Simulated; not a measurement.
## BaTiO₃: single-point calculation

BaTiO₃ (Amm2, 5 atoms in the cell), computed with DFT, PBE, plane waves, PAW, no spin polarisation.

The structure derives from an entry of the Crystallography Open Database. The geometry comes from this level: r2SCAN. Figures and captions count atoms from 1; the log counts them from 0 in places.

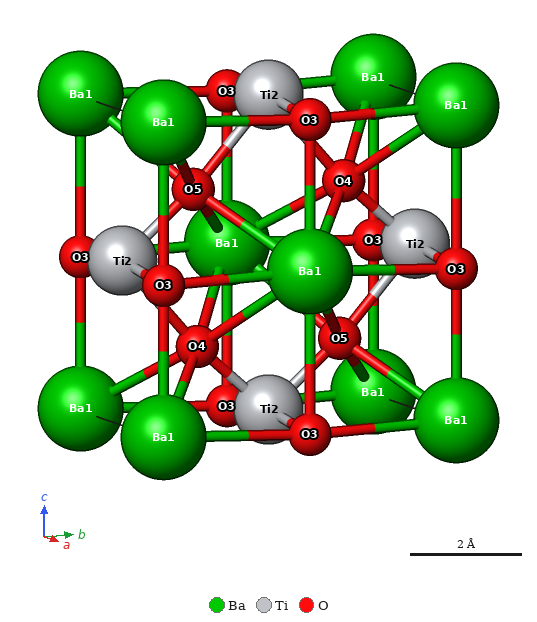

Fig. 1: The structure (ball-and-stick view of the cell 2 times as large as that of the calculation, set on its symmetry axes, seen slightly off an axis; atoms are numbered from 1 in the order of the input).

Input file
```yaml
crystal:
  lattice:
    - [3.9634143948, 0.0, 0.0]
    - [0.0, 2.857746233, 2.8742108652]
    - [0.0, -2.857746233, 2.8742108652]
  atoms:
    - { symbol: Ba, position: [0.0, 0.0084123024, 0.0084123024] }
    - { symbol: Ti, position: [0.5, 0.5239607261, 0.5239607261] }
    - { symbol: O, position: [0.0, 0.4903884316, 0.4903884316] }
    - { symbol: O, position: [0.5, 0.493972626, 0.9801459139] }
    - { symbol: O, position: [0.5, 0.9801459139, 0.493972626] }
kpoints:
  mp_grid: { grid: [6, 6, 6] }
  band_path:
    path:
      - [0.0, 0.0, 0.0]
      - [0.0, 0.5, 0.5]
      - [0.0, 0.5028559968, 0.4971440032]
      - [0.0, 0.4971440032, -0.4971440032]
      - [0.5, 0.0, 0.0]
      - [0.5, 0.4971440032, -0.4971440032]
      - [0.5, 0.5028559968, 0.4971440032]
      - [0.5, 0.5, 0.5]
      - [0.0, 0.5, 0.0]
    npoints: 1
hamiltonian:
  xc: pbe
scf:
  occupations: { method: fixed }
  n_extra_bands: 5
output:
  forces: true
  stress: true
  eigenvalues: true
```

Launch command:
```bash
dft run input.yaml --threads 2 --pin off --max-ram 3686MiB --backend cpu --events-out ev --progress --plain --runs-dir out
```

Output
```
scf.n_extra_bands = 5 over 20 filled bands (N_el = 40.0): the run solves 25 bands
Engine: dft, aarch64-unknown-linux-gnu
Pseudopotentials: kind: paw
Pseudopotential: Ba, paw, valence charge 10, recommended cutoff 420 eV (normal), Ba.paw
Pseudopotential: Ti, paw, valence charge 12, recommended cutoff 420 eV (normal), Ti.paw
Pseudopotential: O, paw, valence charge 6, recommended cutoff 420 eV (normal), O.paw
Functional definition: PBE
  parameter kappa = 0.804
  parameter beta = 0.06672455060314922
  exchange = pbe_x(kappa = kappa, mu = beta*pi^2/3)
  correlation = pbe_c(beta = beta)
Crystal: 5 atoms, lattice volume = 65.109 Å³
Basis set: ecut = 420 eV, 1293 PW (Γ), exchange–correlation on 54×60×60 points (8 copies of the dense FFT grid, shifted against one another)
Bands: 25, of which v1, the nominal top of the filled ones, is band 20 counted from 1 (19 counted from 0)
Symmetry: 4 space group operations
Space group: Amm2 (ITA 38), of the structure as read, at distance tolerance 4.0e-5 Å
k-points: 52 of 216 (time reversal used)
Non-local potential: Ba, projectors of the file, l = 0: 3, l = 1: 2, l = 2: 2, l = 3: 2
Non-local potential: Ti, projectors of the file, l = 0: 3, l = 1: 2, l = 2: 3, l = 3: 1
Non-local potential: O, projectors of the file, l = 0: 2, l = 1: 2, l = 2: 1
PAW form: soft (Blöchl's): semilocal exchange-correlation on the pseudo side does not see the compensation charge
PAW one-centre angular grid: Ba, 194 points (default); XC on 64 Gauss nodes
PAW one-centre angular grid: Ti, 590 points (default); XC on 64 Gauss nodes
PAW one-centre angular grid: O, 110 points (default); XC on 64 Gauss nodes
Initial density: superposition of atomic densities (neutral atoms: chi_scale 0, normalization atom), corrected by the library's trained network
Initial wavefunctions: pseudopotential atomic-orbital guess
Functional: x = pbe(κ = 0.804, μ = 0.2195149727645171), c = pbe(β = 0.06672455060314922)
SCF iter   1: F=—  HF=-10159.613258 eV  |F-HF|=—  |Δ(HF+E_count)|=         —  Δρ=1.47e-3  dr2=7.87e-4  ethr=1.77e-3  ⟨swp⟩=4.5  Hψ=5513  notcnv=0  defer=116
preconditioner: auto → Resta (q_TF=auto, 2.516 Å⁻¹)  ε∞=5.6  [insulator: Δε(μ)=2.278 eV  Ē_g=12.098 eV  n_scr=18 (ndim 8)  ℏωp=26.0 eV  f_vac=0.000  ε∞_Penn≈5.6]
SCF iter   2: F=—  HF=-10159.613659 eV  |F-HF|=—  |Δ(HF+E_count)|=   4.01e-4  Δρ=8.43e-4  dr2=2.50e-4  ethr=1.97e-6  ⟨swp⟩=2.0  Hψ=2863  notcnv=0  defer=154
SCF iter   3: F=—  HF=-10159.613754 eV  |F-HF|=—  |Δ(HF+E_count)|=   9.46e-5  Δρ=4.50e-4  dr2=5.44e-5  ethr=6.25e-7  ⟨swp⟩=2.0  Hψ=1820  notcnv=0  defer=156
SCF iter   4: F=—  HF=-10159.613768 eV  |F-HF|=—  |Δ(HF+E_count)|=   1.36e-5  Δρ=1.90e-4  dr2=1.22e-5  ethr=1.36e-7  ⟨swp⟩=2.9  Hψ=2394  notcnv=0  defer=64
SCF iter   5: F=—  HF=-10159.613781 eV  |F-HF|=—  |Δ(HF+E_count)|=   1.33e-5  Δρ=4.49e-5  dr2=1.18e-6  ethr=3.04e-8  ⟨swp⟩=2.4  Hψ=1998  notcnv=0  defer=86
SCF iter   6: F=—  HF=-10159.613781 eV  |F-HF|=—  |Δ(HF+E_count)|=   4.25e-7  Δρ=1.55e-5  dr2=1.63e-7  ethr=2.95e-9  ⟨swp⟩=2.4  Hψ=2127  notcnv=0  defer=96
SCF iter   7: F=-10159.613781 eV  HF=-10159.613781 eV  |F-HF|=4.15e-9  |Δ(HF+E_count)|=   4.25e-8  Δρ=4.03e-6  dr2=9.45e-9  ethr=2.50e-10  ⟨swp⟩=10.3  Hψ=7365  notcnv=0
SCF 1 converged in 7 iterations: F = -10159.613781 eV  dr2 = 9.45e-9
  greatest PAW one-centre occupation: 0.999 electrons in one spin orbital (limit 2), on the Ti atom at site 1 (counted from 0), in its partial waves of l = 0
NSCF: frozen V_eff on 9 k-points
SCF converged after 7 iterations
Free energy (F): -10159.613781 eV
Harris-Foulkes:  -10159.613781 eV  (|F-HF|=4.15e-9)
Internal energy: -10159.613781 eV  (E = F + TS)
E sigma→0 (E₀):  -10159.613781 eV
Fermi energy:    10.091837 eV
--- Per-component energies (eV) ---
  E_band       = -147.647333
  E_kinetic    = 970.831459
  E_local      = -2140.797891  (includes V_loc(G=0)·N_el)
  E_nonlocal   = 203.921078
  E_hartree    = 837.064840
  E_xc         = -491.519769
  E_vxc        = -546.185157  (∫ρ·V_xc dr)
  E_paw        = -6744.923746  (= ΣΔE_a)
  E_vpaw       = -309.555871  (= ΣTr[D̂ρ^β])
  E_aug_tail   = 0.007404  (compensation charges beyond the density's cutoff)
  E_ewald      = -2794.197157
  E_smearing   = -0.000000  (= −TS)
  E_closure    = -0.000000  (closes the sum)
  Σ components = -10159.613781   (vs F -10159.613781, Δ=0.00e0)
--- Forces (eV/Å), atoms counted from 1 ---
  atom   1  Ba     0.00000000     0.00000000     0.01499805
  atom   2  Ti    -0.00000000     0.00000000    -0.05480581
  atom   3  O     -0.00000000     0.00000000    -0.05184890
  atom   4  O      0.00000000    -0.09117400     0.04582614
  atom   5  O     -0.00000000     0.09117400     0.04582614
  max |Σ_I F_I| component: 4.37e-6 eV/Å
--- Stress (GPa, compression-positive) ---
        3.109415      -0.000000       0.000000
       -0.000000       3.261279      -0.000000
        0.000000      -0.000000       3.139871
  P = ⅓ Tr σ = 3.1702 GPa (31.702 kbar)
--- Band table (eV; the first three rows and the last of 52) ---
  k-point 0: bands = ["-46.1809", "-22.4717", "-22.4674", "-22.4038", "-14.6329", "-6.7080", "-6.0790", "-6.0137", "0.1688", "0.1701", "0.2158", "7.8356", "7.8461", "7.8914", "8.6436", "8.7203", "8.9475", "9.5500", "9.5866", "9.6720", "12.3865", "12.6276", "12.6938", "14.5388", "14.5963"]
  k-point 1: bands = ["-46.1808", "-22.4813", "-22.4687", "-22.4034", "-14.6069", "-6.7257", "-6.0629", "-6.0047", "0.2034", "0.2523", "0.2742", "7.4070", "7.7689", "7.8176", "8.3860", "8.5249", "8.7917", "9.2171", "9.4377", "9.5912", "12.4988", "12.9080", "12.9242", "14.5511", "15.1634"]
  k-point 2: bands = ["-46.1804", "-22.5036", "-22.4680", "-22.4025", "-14.5540", "-6.8349", "-6.0103", "-5.9173", "0.2740", "0.3279", "0.4805", "6.6078", "7.5532", "7.5896", "8.0524", "8.2892", "8.4654", "8.6350", "9.2388", "9.4146", "12.5695", "13.5424", "13.5540", "14.5408", "15.9413"]
  k-point 51: bands = ["-46.1785", "-22.5108", "-22.5063", "-22.4564", "-14.3856", "-5.9012", "-5.8841", "-5.7534", "-0.5652", "-0.4662", "-0.4515", "5.7826", "6.4573", "6.4755", "7.6770", "7.7228", "7.7541", "9.8837", "10.0688", "10.0918", "14.3886", "14.4307", "14.5552", "16.5821", "16.7663"]
```

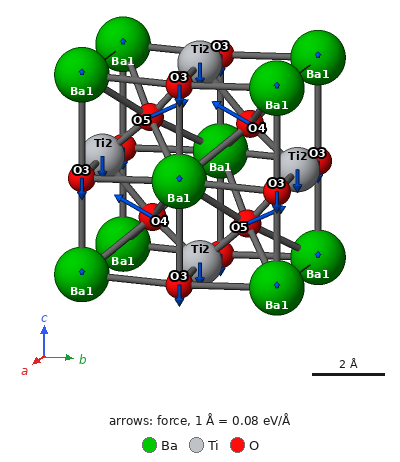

Fig. 2: Forces on the atoms as blue arrows (ball-and-stick view of the cell 2 times as large as that of the calculation, set on its symmetry axes, seen slightly off an axis; atoms are numbered from 1 in the order of the input). The largest act on O4, O5 (0.10 eV/Å); Ti2 (0.05 eV/Å); O3 (0.05 eV/Å). The geometry is not a stationary point of this energy.

Results in brief

```csv
quantity,value
outcome,converged
space group (tolerance 0.01 Å),Amm2 (38)
electrons treated,40
free energy,−10159.6138 eV
Fermi energy,10.092 eV
gap on the k-point mesh,2.29 eV
pressure,3.17 GPa
largest force (length of the vector),0.102 eV/Å
hardware,"2 threads of Arm Neoverse V1, 24 GiB of memory available, shared host"
wall time,6.5 s (CPU time 13 s)
peak memory,0.4 GiB
```
